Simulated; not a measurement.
**Run report: BeS, phonon calculation (part 1 of 2)**

System: BeS (2 atoms in the cell).
Method: DFT, PBEsol, plane waves, PAW, no spin polarisation.

The structure derives from an entry of the Crystallography Open Database. Figures and captions count atoms from 1; the log counts them from 0 in places.

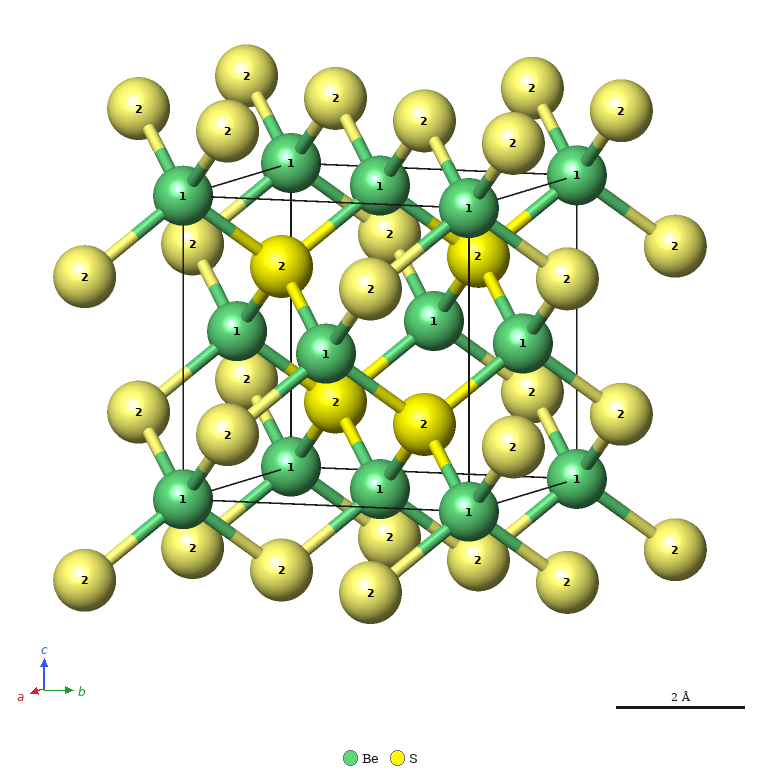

**Figure 1.** The structure (ball-and-stick view of the cell 4 times as large as that of the calculation, set on its symmetry axes, seen slightly off an axis; neighbours outside the cell are drawn fainter; atoms are numbered from 1 in the order of the input). An atom can appear more than once, as a periodic image. Near neighbours in the periodic cell (some may lie outside the picture): Be has 4 S at 2.07 Å; S has 4 Be at 2.07 Å.

Input:
```yaml
crystal:
  lattice:
    - [0.0, 2.39452749702, 2.39452749702]
    - [2.39452749702, 0.0, 2.39452749702]
    - [2.39452749702, 2.39452749702, 0.0]
  atoms:
    - { symbol: Be, position: [0.0, 0.0, 0.0] }
    - { symbol: S, position: [0.75, 0.75, 0.75] }
kpoints:
  mp_grid: { grid: [8, 8, 8] }
scf:
  occupations: { method: fixed }
  mixing: { algorithm: msr1, beta: 0.3, ndim: 8 }
hamiltonian:
  xc: pbesol
  pseudopotentials: { kind: paw }
phonons:
  qmesh: [2, 2, 2]
  qpath:
    path:
      - [0.0, 0.0, 0.0]
      - [-0.5, -0.5, 0.0]
      - [-0.375, -0.375, 0.25]
      - [-0.375, 0.0, 0.375]
      - [0.0, 0.0, 0.0]
      - [0.0, 0.0, 0.5]
      - [-0.5, -0.25, 0.25]
      - [-0.5, -0.5, 0.0]
    npoints: 6
  temperatures: { t_min: 0, t_max: 1000, t_step: 100 }
```

Machine: 1 thread of Intel Xeon @ 2.50GHz (Skylake/Cascade Lake), 32 GiB of memory available, shared host.

Launched with:
```bash
dft run input.yaml --threads 1 --pin off --max-ram 3072MiB --backend cpu --events-out ev --progress --plain --runs-dir out
```

What the program printed:
```
Warning: phonons: the dynamical matrix that this run interpolates holds no multipole term above the dipole-dipole one, and a site of this crystal is no centre of inversion, so its interpolated transverse optical and acoustic branches and sound speeds can stay off near Gamma, and the density of states and the thermodynamics with them. What a run solves at a wave vector of phonons.qpoints, Gamma apart, where the deck admits one, is free of this, and under fd what a larger phonons.supercell samples
Engine: dft, x86_64-unknown-linux-gnu
Pseudopotentials: kind: paw
Pseudopotential: Be, paw, valence charge 2, recommended cutoff 420 eV (normal), Be.paw
Pseudopotential: S, paw, valence charge 6, recommended cutoff 420 eV (normal), S.paw
Functional definition: PBEsol
  exchange = pbesol_x
  correlation = pbesol_c
Crystal: 4 atoms, lattice volume = 54.919 Å³
Basis set: ecut = 420 eV, 1061 PW (Γ), FFT grids on a1, a2, −a1+a2+a3, exchange–correlation on 48×48×72 points (8 copies of the dense FFT grid, shifted against one another)
Bands: 12, of which v1, the nominal top of the filled ones, is band 8 counted from 1 (7 counted from 0)
Symmetry: 16 space group operations
k-points: 39 of 256 (time reversal used)
Non-local potential: Be, projectors of the file, l = 0: 2, l = 1: 2, l = 2: 1
Non-local potential: S, projectors of the file, l = 0: 2, l = 1: 2, l = 2: 2
PAW form: soft (Blöchl's): semilocal exchange-correlation on the pseudo side does not see the compensation charge
PAW frozen core: Be, regenerated for the run's functional, and the local potential with it (the file was generated under x = pbe(κ = 0.804, μ = 0.2195149727645171), c = pbe(β = 0.06672455060314922))
PAW frozen core: S, regenerated for the run's functional, and the local potential with it (the file was generated under x = pbe(κ = 0.804, μ = 0.2195149727645171), c = pbe(β = 0.06672455060314922))
PAW one-centre angular grid: Be, 110 points (default); XC on 64 Gauss nodes
PAW one-centre angular grid: S, 110 points (default); XC on 64 Gauss nodes
Initial density: handed on by an earlier stage of this run
Initial wavefunctions: those handed on with the density
Functional: x = pbesol(κ = 0.804, μ = 0.12345679012345678), c = pbesol(β = 0.046)
SCF iter   1: F=—  HF=-1954.871544 eV  |F-HF|=—  |Δ(HF+E_count)|=         —  Δρ=9.73e-9  dr2=7.62e-14  ethr=3.91e-12  ⟨swp⟩=3.0  Hψ=2184  notcnv=0
preconditioner: auto → none  [insulator: Δε(μ)=2.836 eV  Ē_g=11.323 eV  n_scr=6 (ndim 8)  ℏωp=20.0 eV  f_vac=0.000  ε∞_Penn≈4.1]
SCF iter   2: F=-1954.871544 eV  HF=-1954.871544 eV  |F-HF|=0.00e0  |Δ(HF+E_count)|=    0.00e0  Δρ=4.13e-9  dr2=7.17e-15  ethr=1.00e-12  ⟨swp⟩=3.0  Hψ=1106  notcnv=0
SCF 1 converged in 2 iterations: F = -1954.871544 eV  dr2 = 7.17e-15
  greatest PAW one-centre occupation: 0.847 electrons in one spin orbital (limit 2), on the S atom at site 3 (counted from 0), in its partial waves of l = 0
Crystal: 2 atoms, lattice volume = 27.459 Å³
Basis set: ecut = 420 eV, 537 PW (Γ), exchange–correlation on 48×48×48 points (8 copies of the dense FFT grid, shifted against one another)
Bands: 8, of which v1, the nominal top of the filled ones, is band 4 counted from 1 (3 counted from 0)
Symmetry: 24 space group operations
k-points: 95 of 512 (irreducible under 4 space group operations, time reversal used)
Initial density: read from a saved state, or passed on in memory by an earlier SCF of this step, an earlier step, the calling program or the single point that the run made first
Initial wavefunctions: pseudopotential atomic-orbital guess
iter 1 solved again at ethr=7.16e-7 eV; its pass at ethr=3.10e-3 eV (dr2=5.72e-5 eV) is discarded
SCF iter   1: F=—  HF=-977.435773 eV  |F-HF|=—  |Δ(HF+E_count)|=         —  Δρ=7.71e-7  dr2=1.57e-10  ethr=7.16e-7  ⟨swp⟩=2.3  Hψ=7367  notcnv=0  defer=158
eigensolver tolerance schedule: the retry pair's looser diagonalisation over-reported the residual by 363549.74 of it (diagonalisation noise at an unbounded share of the residual, at the tolerance the schedule requests for it); recorded, not acted on — ethr = c·dr2/N_el stays at c = 1.0e-1
preconditioner: auto → none  [insulator: Δε(μ)=2.836 eV  Ē_g=12.943 eV  n_scr=0 (ndim 8)  ℏωp=20.0 eV  f_vac=0.000  ε∞_Penn≈3.4]
SCF iter   2: F=—  HF=-977.435772 eV  |F-HF|=—  |Δ(HF+E_count)|=   6.57e-7  Δρ=3.99e-7  dr2=5.32e-11  ethr=1.25e-12  ⟨swp⟩=3.3  Hψ=4419  notcnv=0
SCF iter   3: F=-977.435772 eV  HF=-977.435772 eV  |F-HF|=1.34e-11  |Δ(HF+E_count)|=  6.82e-12  Δρ=2.50e-7  dr2=1.97e-11  ethr=1.00e-12  ⟨swp⟩=1.0  Hψ=1900  notcnv=0
SCF 2 converged in 3 iterations: F = -977.435772 eV  dr2 = 1.97e-11
  greatest PAW one-centre occupation: 0.847 electrons in one spin orbital (limit 2), on the S atom at site 1 (counted from 0), in its partial waves of l = 0
DFPT response loops at Γ: preconditioner auto → none (the input reference at scf.mixing.eps_inf says where Resta's filter doesn't serve); β = 0.30; Broyden in place of MSR1
Symmetry: 1 space group operations
k-points: 132 of 256 (time reversal used)
iter 1 solved again at ethr=4.92e-8 eV; its pass at ethr=3.10e-3 eV (dr2=7.88e-6 eV) is discarded
SCF iter   1: F=—  HF=-1954.871514 eV  |F-HF|=—  |Δ(HF+E_count)|=         —  Δρ=1.26e-4  dr2=9.62e-6  ethr=4.92e-8  ⟨swp⟩=2.5  Hψ=9672  notcnv=0  defer=207
preconditioner: auto → none  [insulator: Δε(μ)=2.827 eV  Ē_g=11.323 eV  n_scr=6 (ndim 8)  ℏωp=20.0 eV  f_vac=0.000  ε∞_Penn≈4.1]
SCF iter   2: F=—  HF=-1954.871513 eV  |F-HF|=—  |Δ(HF+E_count)|=   9.94e-7  Δρ=7.26e-5  dr2=2.55e-6  ethr=4.92e-8  ⟨swp⟩=2.0  Hψ=2316  notcnv=0  defer=110
SCF iter   3: F=—  HF=-1954.871513 eV  |F-HF|=—  |Δ(HF+E_count)|=   3.48e-7  Δρ=1.61e-5  dr2=8.07e-8  ethr=1.59e-8  ⟨swp⟩=2.7  Hψ=2644  notcnv=0  defer=12
SCF iter   4: F=—  HF=-1954.871513 eV  |F-HF|=—  |Δ(HF+E_count)|=   4.46e-7  Δρ=2.43e-6  dr2=1.91e-9  ethr=5.04e-10  ⟨swp⟩=2.1  Hψ=2637  notcnv=0  defer=1
SCF iter   5: F=—  HF=-1954.871513 eV  |F-HF|=—  |Δ(HF+E_count)|=   1.33e-9  Δρ=6.30e-7  dr2=2.46e-10  ethr=1.19e-11  ⟨swp⟩=2.2  Hψ=2473  notcnv=0  defer=1
SCF iter   6: F=—  HF=-1954.871513 eV  |F-HF|=—  |Δ(HF+E_count)|=  1.30e-11  Δρ=1.23e-7  dr2=8.30e-12  ethr=1.54e-12  ⟨swp⟩=2.3  Hψ=2542  notcnv=0  defer=1
SCF iter   7: F=-1954.871513 eV  HF=-1954.871513 eV  |F-HF|=4.55e-13  |Δ(HF+E_count)|=  4.55e-13  Δρ=4.12e-8  dr2=7.72e-13  ethr=1.00e-12  ⟨swp⟩=5.0  Hψ=6091  notcnv=0
SCF 3 converged in 7 iterations: F = -1954.871513 eV  dr2 = 7.72e-13
iter 1 solved again at ethr=5.54e-8 eV; its pass at ethr=3.10e-3 eV (dr2=8.86e-6 eV) is discarded
SCF iter   1: F=—  HF=-1954.871510 eV  |F-HF|=—  |Δ(HF+E_count)|=         —  Δρ=1.66e-4  dr2=1.36e-5  ethr=5.54e-8  ⟨swp⟩=2.4  Hψ=10091  notcnv=0  defer=264
preconditioner: auto → none  [insulator: Δε(μ)=2.832 eV  Ē_g=11.323 eV  n_scr=6 (ndim 8)  ℏωp=20.0 eV  f_vac=0.000  ε∞_Penn≈4.1]
SCF iter   2: F=—  HF=-1954.871509 eV  |F-HF|=—  |Δ(HF+E_count)|=   1.43e-6  Δρ=1.05e-4  dr2=3.67e-6  ethr=5.54e-8  ⟨swp⟩=2.4  Hψ=2326  notcnv=0  defer=123
SCF iter   3: F=—  HF=-1954.871508 eV  |F-HF|=—  |Δ(HF+E_count)|=   7.24e-7  Δρ=3.81e-5  dr2=4.39e-7  ethr=2.29e-8  ⟨swp⟩=2.0  Hψ=2344  notcnv=0  defer=10
SCF iter   4: F=—  HF=-1954.871508 eV  |F-HF|=—  |Δ(HF+E_count)|=   2.31e-7  Δρ=8.48e-6  dr2=2.26e-8  ethr=2.74e-9  ⟨swp⟩=2.1  Hψ=2258  notcnv=0  defer=1
SCF iter   5: F=—  HF=-1954.871508 eV  |F-HF|=—  |Δ(HF+E_count)|=  9.43e-10  Δρ=1.07e-6  dr2=3.38e-10  ethr=1.41e-10  ⟨swp⟩=2.0  Hψ=2243  notcnv=0  defer=1
SCF iter   6: F=—  HF=-1954.871508 eV  |F-HF|=—  |Δ(HF+E_count)|=  7.50e-12  Δρ=2.65e-7  dr2=1.80e-11  ethr=2.11e-12  ⟨swp⟩=2.3  Hψ=2649  notcnv=0  defer=1
SCF iter   7: F=-1954.871508 eV  HF=-1954.871508 eV  |F-HF|=0.00e0  |Δ(HF+E_count)|=  1.14e-12  Δρ=4.09e-8  dr2=5.30e-13  ethr=1.00e-12  ⟨swp⟩=5.0  Hψ=6264  notcnv=0
SCF 4 converged in 7 iterations: F = -1954.871508 eV  dr2 = 5.30e-13
Basis set: ecut = 420 eV, 1081 PW (Γ), FFT grids on a1, a2, −a2+a3, exchange–correlation on 48×48×80 points (8 copies of the dense FFT grid, shifted against one another)
Symmetry: 12 space group operations
k-points: 35 of 256 (time reversal used)
SCF iter   1: F=—  HF=-1954.871544 eV  |F-HF|=—  |Δ(HF+E_count)|=         —  Δρ=3.58e-8  dr2=5.60e-13  ethr=3.91e-12  ⟨swp⟩=3.0  Hψ=1960  notcnv=0
preconditioner: auto → none  [insulator: Δε(μ)=2.836 eV  Ē_g=11.324 eV  n_scr=8 (ndim 8)  ℏωp=20.0 eV  f_vac=0.000  ε∞_Penn≈4.1]
SCF iter   2: F=-1954.871544 eV  HF=-1954.871544 eV  |F-HF|=6.82e-13  |Δ(HF+E_count)|=  6.82e-13  Δρ=2.35e-8  dr2=1.45e-13  ethr=1.00e-12  ⟨swp⟩=3.0  Hψ=1101  notcnv=0
SCF 5 converged in 2 iterations: F = -1954.871544 eV  dr2 = 1.45e-13
Symmetry: 2 space group operations
k-points: 78 of 256 (time reversal used)
iter 1 solved again at ethr=5.58e-8 eV; its pass at ethr=3.10e-3 eV (dr2=8.93e-6 eV) is discarded
```

Timing: the run behind this took 42 s of wall time on one thread of Intel Xeon Platinum 8259CL (Skylake/Cascade Lake). The machine was shared with other jobs. The program was a development build.
